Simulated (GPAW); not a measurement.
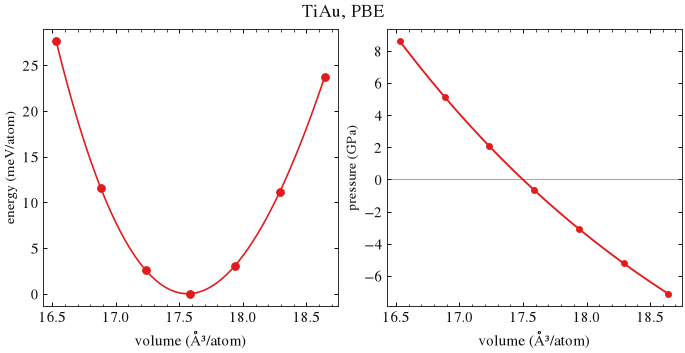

Figure. Energy and pressure against volume for TiAu, space group P-6m2 (No. 187).

A third-order Birch–Murnaghan fit gives V0 = 17.57 Å³/atom, B0 = 129 GPa and B′ = 5.0. The energy is 27.59 meV/atom at volume 16.53 Å³/atom and 23.68 meV/atom at 18.64 Å³/atom; the lowest computed point is at volume 17.59 Å³/atom (0.00 meV/atom), and no other minimum shows. The pressure falls from 8.58 GPa at volume 16.53 Å³/atom to −7.11 GPa at 18.64 Å³/atom, and changes sign near 17.50 Å³/atom.

How it was computed, with GPAW 26.7.0: PAW DFT in plane waves, on a grid or in atomic orbitals, no spin polarisation; energies at scaled volumes of the given cell, shape and fractions fixed, counted from the fit's minimum, third-order Birch-Murnaghan fit. Level: PBE.

k mesh 10×10×6; occupations Fermi–Dirac; smearing width 0.05 eV; potentials GPAW PAW data sets (gpaw data 1.2.1); wave cutoff 600 eV; program settings basis pw.

Cell as given: a = 2.986 Å, b = 2.986 Å, c = 4.554 Å, α = 90.00°, β = 90.00°, γ = 120.00°; 2 atoms.

Limits of the calculation: spin-orbit coupling left out, heavy elements; shape and atomic fractions are frozen while scaling, which makes layered, chain and framework solids too stiff.

Input file:
```
from ase.eos import EquationOfState
from ase.io import Trajectory, read
from ase.units import GPa
from gpaw import GPAW, PW

atoms = read('TiAu.xyz')

traj = Trajectory('eos.traj', 'w')
volumes, energies = [], []
for x in [0.94, 0.96, 0.98, 1.0, 1.02, 1.04, 1.06]:
    a = atoms.copy()
    a.set_cell(atoms.cell * x**(1 / 3), scale_atoms=True)
    calc = GPAW(mode=PW(600),
                xc='PBE',
                kpts={'size': (10, 10, 6), 'gamma': True},
                occupations={'name': 'fermi-dirac', 'width': 0.05},
                nbands=24,
                convergence={'density': 1e-05, 'energy': 1e-05},
                maxiter=150,
                txt=f'eos-{x:.2f}.txt')
    a.calc = calc
    energies.append(a.get_potential_energy(force_consistent=True))
    volumes.append(a.get_volume())
    p = -a.get_stress()[:3].mean() / GPa
    calc.write(f'eos-{x:.2f}.gpw')
    traj.write(a)
    print(f'{x:.2f} {volumes[-1]:10.4f} A^3 {energies[-1]:14.6f} eV {p:9.3f} GPa', flush=True)

v0, e0, B = EquationOfState(volumes, energies, eos='birchmurnaghan').fit()
print(f'V0 = {v0:.4f} A^3, E0 = {e0:.6f} eV, B0 = {B / GPa:.2f} GPa')
```

Launched with:
```bash
OMP_NUM_THREADS=1 python run.py
```

Cost: the PBE equation of state behind this (2 atoms in its input) took 2.6 min on one thread of Intel Xeon Platinum 8581C (Emerald Rapids). The host was shared with other jobs, which can slow a run.
